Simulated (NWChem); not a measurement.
# HF/def2-SVPD run of C2H3N (isocyanomethane)

What is the vertical ionisation energy of C2H3N (isocyanomethane) at HF/def2-SVPD? 

Program for the calculation: NWChem 7.3.0.

**The experiment to reproduce.**

From NIST CCCBDB, for the gas: dipole moment 3.85 D.

The results are compared with them further down.

### Step 1. The system as given

The species is C2H3N (6 atoms), meant as a singlet with charge 0. As SMILES, `[C-]#[N+]C`. Geometry: relaxed at PBE0-D4/def2-TZVP.

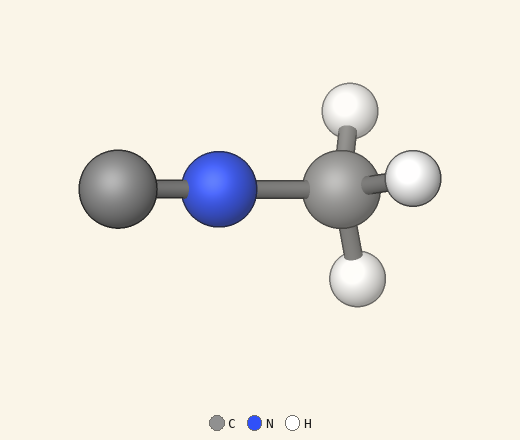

The structure, seen from a chosen angle (carbon grey, nitrogen blue, hydrogen white).

### Step 2. Energy and forces at HF/def2-SVPD

run.nw reads:

```
start run
memory stack 880 mb heap 220 mb global 1100 mb
charge 0

geometry noautosym nocenter noautoz
  C     0.799440   -1.723200    0.884040
  N     0.355210   -0.765800    0.392860
  C    -0.182520    0.393390   -0.201820
  H    -1.130780    0.156250   -0.686030
  H     0.510850    0.783150   -0.948300
  H    -0.352210    1.156210    0.559240
end

basis "ao basis" spherical bse
  * library def2-SVPD
end

scf
  singlet
  rhf
  thresh 1e-08
  maxiter 80
  print medium
end

task scf gradient
```

The run is started by

```
$ nwchem run.nw > run.out
```

Standard output:

```text
[...]
  functions       =    84
[...]
  wavefunction    = RHF
[...]
         Total SCF energy =   -131.799757920643
      One-electron energy =   -296.431097756455
      Two-electron energy =    104.279738549361
 Nuclear repulsion energy =     60.351601286452
        Time for solution =      4.3s
[...]
                         RHF ENERGY GRADIENTS
    atom               coordinates                        gradient
                 x          y          z           x          y          z
   1 C       1.510723  -3.256376   1.670593    0.013074  -0.028173   0.014454
   2 N       0.671250  -1.447152   0.742398   -0.016107   0.034718  -0.017811
   3 C      -0.344913   0.743399  -0.381384    0.004024  -0.008703   0.004464
   4 H      -2.136864   0.295270  -1.296409   -0.002133  -0.000490  -0.001102
   5 H       0.965367   1.479939  -1.792027    0.001534   0.000907  -0.001686
   6 H      -0.665580   2.184920   1.056810   -0.000394   0.001741   0.001681
[...]
```

Run time: 6.3 s. Hardware: 1 thread of Intel Xeon 6975P-C (Granite Rapids), shared host; peak memory 0.11 GiB.

### Step 3. The doublet cation: the energy at UHF/def2-SVPD

run.py reads:

```python
from ase import Atoms
from ase.calculators.nwchem import NWChem

molecule = Atoms('CNCHHH', positions=[
    [0.799440, -1.723200, 0.884040],
    [0.355210, -0.765800, 0.392860],
    [-0.182520, 0.393390, -0.201820],
    [-1.130780, 0.156250, -0.686030],
    [0.510850, 0.783150, -0.948300],
    [-0.352210, 1.156210, 0.559240],
])

calc = NWChem(
    label='mol',
    theory='scf',
    memory='2200 mb',
    basis='def2-SVPD',
    basispar='spherical bse',
    charge=1,
    scf={'nopen': '1', 'uhf': None, 'thresh': '1e-08', 'maxiter': '80'},
    task='energy',
)
molecule.calc = calc

e = molecule.get_potential_energy()
print(f"E = {e:.6f} eV")
```

The run is started by

```
$ export ASE_NWCHEM_COMMAND="nwchem PREFIX.nwi > PREFIX.nwo"
$ python run.py
```

Standard output:

```text
E = -3576.516752 eV
```

The calculator wrote mol.nwi:

```
title "mol"

permanent_dir mol

scratch_dir mol

start mol

geometry units angstrom nocenter noautosym noautoz
  C  7.9944000000000004e-01 -1.7232000000000001e+00 8.8404000000000005e-01
  N  3.5521000000000003e-01 -7.6580000000000004e-01 3.9285999999999999e-01
  C  -1.8251999999999999e-01 3.9339000000000002e-01 -2.0182000000000000e-01
  H  -1.1307799999999999e+00 1.5625000000000000e-01 -6.8603000000000003e-01
  H  5.1085000000000003e-01 7.8315000000000001e-01 -9.4830000000000003e-01
  H  -3.5221000000000002e-01 1.1562100000000000e+00 5.5923999999999996e-01
end

charge 1

memory 2200 mb

basis spherical bse noprint
   * library def2-SVPD
end

scf
  nopen 1
  uhf
  thresh 1e-08
  maxiter 80
end

task scf energy
```

mol.nwo:

```text
Northwest Computational Chemistry Package (NWChem) 7.3.0
             --------------------------------------------------------

           Job information
           ---------------

    nwchem branch   = 7.3.0
    use scalapack   = T
    input           = mol.nwi
    prefix          = mol.
    data base       = mol/mol.db
    status          = startup
    nproc           =        1

           Memory information
           ------------------

    heap     =     72089598 doubles =      550.0 Mbytes
    stack    =     72089595 doubles =      550.0 Mbytes
    global   =    144179200 doubles =     1100.0 Mbytes (distinct from heap & stack)
    total    =    288358393 doubles =     2200.0 Mbytes
    verify   = yes
    hardfail = no

           Directory information
           ---------------------

  0 permanent = mol
  0 scratch   = mol

[... 127 lines left out ...]
 Convergence threshold     :          1.000E-08
[... 18 lines left out ...]
       Final UHF  results
[... 3 lines left out ...]
      One electron energy =   -289.932593187915
[... 1 line left out ...]
 Nuclear repulsion energy =     60.351601286451
[... 33 lines left out ...]
          Final beta eigenvalues
[... 332 lines left out ...]
                     UHF Final Beta Molecular Orbital Analysis
[... 353 lines left out ...]
   Mulliken analysis of the spin density
   -------------------------------------

    Atom       Charge   Shell Charges
 -----------   ------   -------------------------------------------------------
    1 C    6     1.90   0.00  0.39  0.13 -0.04  1.01  0.41 -0.02  0.01
    2 N    7    -0.89   0.00 -0.05 -0.04  0.07 -0.61 -0.33  0.01  0.05
    3 C    6     0.12   0.00  0.01  0.00 -0.00  0.06  0.05 -0.01 -0.01
    4 H    1    -0.04  -0.03 -0.01  0.00  0.00
    5 H    1    -0.04  -0.03 -0.01  0.00  0.00
    6 H    1    -0.04  -0.03 -0.01  0.00  0.00

       Multipole analysis of the density wrt the origin
       ------------------------------------------------

     L   x y z        total         alpha         beta         nuclear
     -   - - -        -----         -----         ----         -------
     0   0 0 0      1.000000    -11.000000    -10.000000     22.000000

     1   1 0 0      0.633785     -5.916744     -3.305999      9.856527
[... 8 lines of this table left out ...]
     2   0 0 2     -9.307715    -21.834234    -14.958464     27.484984

 Task  times  cpu:       16.6s     wall:       16.6s
 Total times  cpu:       16.6s     wall:       16.6s
```

Run time: 18 s. Hardware: 1 thread of Intel Xeon 6975P-C (Granite Rapids), shared host; peak memory 0.1 GiB.

### Step 4. Outcome

Level: HF/def2-SVPD.

```
                                          quantity          value
                       singlet C2H3N: total energy  -131.79976 Eh
                      singlet C2H3N: dipole moment         3.64 D
                        singlet C2H3N: HOMO energy      -12.72 eV
                        singlet C2H3N: LUMO energy        2.41 eV
                      singlet C2H3N: HOMO–LUMO gap       15.13 eV
           singlet C2H3N: largest force on an atom     2.171 eV/Å
                      doublet cation: total energy  -131.43457 Eh
doublet cation: HOMO energy (highest over α and β)      -20.81 eV
 doublet cation: LUMO energy (lowest over α and β)       -7.41 eV
                              doublet cation: ⟨S²⟩          1.163
vertical ionisation energy (to the doublet cation)       9.937 eV
```

In words: The vertical ionisation energy comes to 9.94 eV (229 kcal/mol). The largest force (singlet C2H3N) is 2.17 eV/Å: the shape isn't a stationary point for this species at this level. −ε(HOMO) before ionisation, 12.72 eV, is 2.78 eV above this ionisation energy. Mulliken charges (singlet C2H3N) run from -0.46 on N2 to +0.62 on C3; in a basis this large or diffuse they mean little. At HF/def2-SVPD: Experiment gives 3.85 D for the dipole moment (NIST CCCBDB), so the computed value is 0.21 D (5 %) too low. ⟨S²⟩ (doublet cation) is 1.16 where a pure doublet has 0.75: the reference is spin-contaminated.
